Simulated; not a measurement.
# BH2N: the cost of one run

Computed with an electronic-structure code (DFT PBE, scalar-relativistic, plane waves, PAW, unless a step's input says otherwise).

2 further runs of the same task are left out: 2 set aside as unsound or not needed. Runs told in other sessions of the task aren't counted.

### Step 1. The system as given

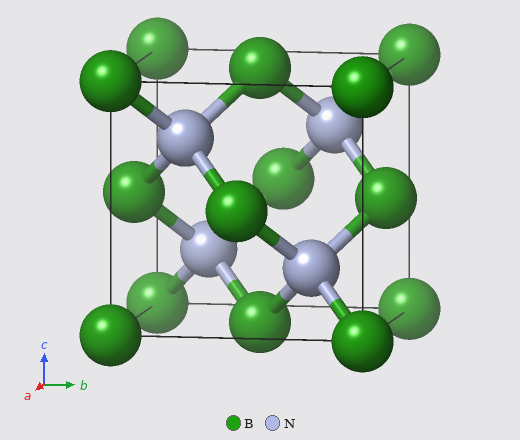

Start, viewed slightly off an axis; boron green, nitrogen light blue. Atoms on the faces are drawn again on the opposite ones. The cell drawn here is the conventional one.

Coordinates:

```cif
data_structure
_symmetry_space_group_name_H-M 'F-43m'
_symmetry_Int_Tables_number 216
_cell_length_a 3.6247
_cell_length_b 3.6247
_cell_length_c 3.6247
_cell_angle_alpha 90.000
_cell_angle_beta 90.000
_cell_angle_gamma 90.000
_cell_volume 47.62
loop_
_atom_site_label
_atom_site_type_symbol
_atom_site_symmetry_multiplicity
_atom_site_Wyckoff_symbol
_atom_site_fract_x
_atom_site_fract_y
_atom_site_fract_z
_atom_site_occupancy
B1 B 4 a 0.00000 0.00000 0.00000 1
N1 N 4 c 0.25000 0.25000 0.25000 1
```

It goes back to an entry of the Materials Project.

It is the result of an earlier relaxation at this level (volume 5.95 Å³/atom; gap on the mesh: 4.46 eV).

### Step 2. Building the [001] wire, 16 host atoms a period with H caps

The wire is cut from the relaxed crystal, periodic along c with vacuum across. Atoms and period relax; energies count from the bulk, -271.1378 eV an atom. Each H cap counts from half an H2 molecule (-15.872 eV in a separate run).

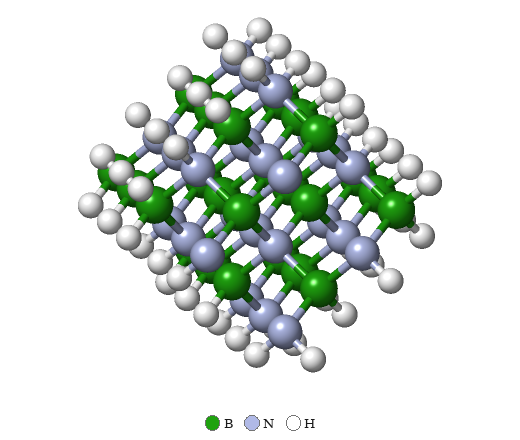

As built, seen nearly along the c axis (boron green, nitrogen light blue, hydrogen white). 1×1×3 cells are drawn, without the box.

### Step 3. Relaxing it

Pressure and volume refer to the whole cell with its vacuum; only the period along c may change.

Contents of input.yaml:

```yaml
crystal:
  lattice:
    - [15.8, 0.0, 0.0]
    - [0.0, 15.9, 0.0]
    - [0.0, 0.0, 3.6246970245]
  atoms:
    - { symbol: B, position: [0.3279415969, 0.5, 0.0] }
    - { symbol: B, position: [0.557352801, 0.5, 0.0] }
    - { symbol: "N", position: [0.385294398, 0.5569920916, 0.25] }
    - { symbol: "N", position: [0.614705602, 0.5569920916, 0.25] }
    - { symbol: B, position: [0.557352801, 0.3860158168, 0.5] }
    - { symbol: B, position: [0.557352801, 0.6139841832, 0.5] }
    - { symbol: "N", position: [0.385294398, 0.4430079084, 0.75] }
    - { symbol: "N", position: [0.614705602, 0.4430079084, 0.75] }
    - { symbol: B, position: [0.442647199, 0.5, 0.5] }
    - { symbol: B, position: [0.6720584031, 0.5, 0.5] }
    - { symbol: "N", position: [0.5, 0.3290237253, 0.75] }
    - { symbol: "N", position: [0.5, 0.5569920916, 0.75] }
    - { symbol: B, position: [0.442647199, 0.3860158168, 0.0] }
    - { symbol: B, position: [0.442647199, 0.6139841832, 0.0] }
    - { symbol: "N", position: [0.5, 0.4430079084, 0.25] }
    - { symbol: "N", position: [0.5, 0.6709762747, 0.25] }
    - { symbol: H, position: [0.284457621, 0.5432104918, 0.8104540005] }
    - { symbol: H, position: [0.284457621, 0.4567895082, 0.1895459995] }
    - { symbol: H, position: [0.3480224186, 0.594029656, 0.4124679996] }
    - { symbol: H, position: [0.6519775814, 0.594029656, 0.0875320004] }
    - { symbol: H, position: [0.600836777, 0.342805325, 0.3104540005] }
    - { symbol: H, position: [0.600836777, 0.657194675, 0.6895459995] }
    - { symbol: H, position: [0.3480224186, 0.405970344, 0.5875320004] }
    - { symbol: H, position: [0.6519775814, 0.405970344, 0.9124679996] }
    - { symbol: H, position: [0.715542379, 0.5432104918, 0.6895459995] }
    - { symbol: H, position: [0.715542379, 0.4567895082, 0.3104540005] }
    - { symbol: H, position: [0.5372719794, 0.2919861608, 0.9124679996] }
    - { symbol: H, position: [0.4627280206, 0.2919861608, 0.5875320004] }
    - { symbol: H, position: [0.399163223, 0.342805325, 0.1895459995] }
    - { symbol: H, position: [0.399163223, 0.657194675, 0.8104540005] }
    - { symbol: H, position: [0.5372719794, 0.7080138392, 0.0875320004] }
    - { symbol: H, position: [0.4627280206, 0.7080138392, 0.4124679996] }
basis:
  ecutwfc: 420
kpoints:
  mp_grid: { grid: [1, 1, 9] }
hamiltonian:
  xc: pbe
scf:
  occupations: { method: gaussian, width: 0.05 }
output:
  forces: true
  stress: true
  eigenvalues: true
  populations: true
  write_density: true
  write_potential: true
  elf: true
  volumetric_format: npy
relax:
  adjacent_minimum: "off"
  f_tol: 0.02
  max_steps: 45
  cell: { fix: [a, b, alpha, beta, gamma], stress_tol: 0.03 }
```

Run with:

```bash
dft run input.yaml --threads 4 --pin off --max-ram 11264MiB --backend cpu --events-out ev --progress --plain --runs-dir out
```

What time and memory should one allow on 4 threads of Intel Xeon at 2.50GHz (Skylake/Cascade Lake), shared host?

About 3.5 min, with a peak of 1.7 GiB.
